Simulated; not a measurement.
# Bilayer MgI₂: bands and energy distribution curves

Two sheets of MgI₂, cut from the crystal (space group P3̄m1), with relaxed atoms (a = 4.140 Å in the plane). On the left, the states along lines of the zone; on the right, cuts at fixed wave vector, each scaled to its own maximum. Computed with PBEsol (a plane-wave cutoff of 420 eV and 6 × 6 × 1 k-points). Zero is the highest filled state on the path.

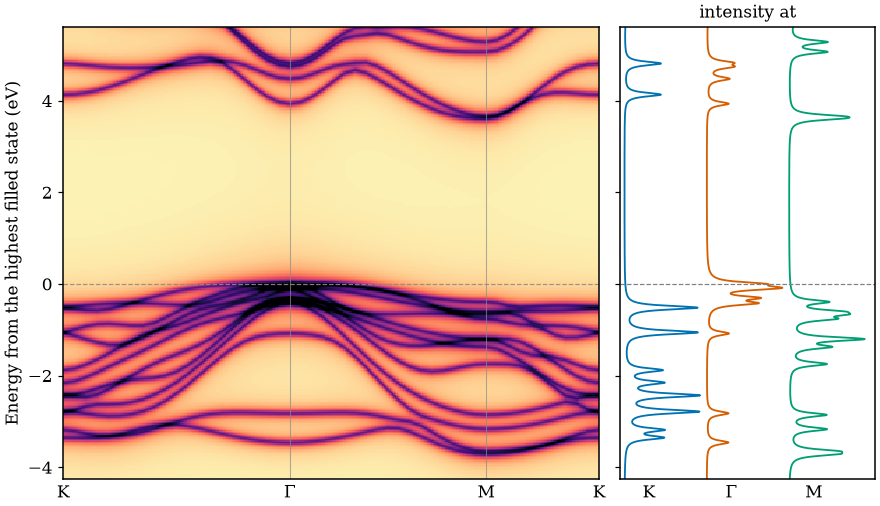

The highest filled state on the path lies at Γ, the lowest empty one at M: an indirect gap of 3.61 eV, with 3.93 eV for the smallest vertical step, at Γ. Read downwards, the filled peaks at M begin at −0.39, −0.65 and −0.76 eV.

For this picture levels are drawn 100 meV wide (full width at half height), and joined by number between the computed points, so a crossing can look like a narrow gap; dark means much weight. Kohn–Sham levels stand in for the energies that photoemission would measure, and matrix elements, which fade or hide some bands in a real spectrum, are left out. Photoemission itself sees only the part below zero. Gaps from this functional are too small as a rule. Spin–orbit coupling is left out; a second run with it takes the gap on the mesh from 3.61 to 3.25 eV.

Run time: 8.9 s on 4 threads of Intel Xeon Platinum 8488C (Sapphire Rapids), shared host (SCF, states at listed k-points, fields at the nuclei and DOS, PBEsol, MgI2, 6 atoms, k-mesh 6×6×1, cutoff 420 eV).
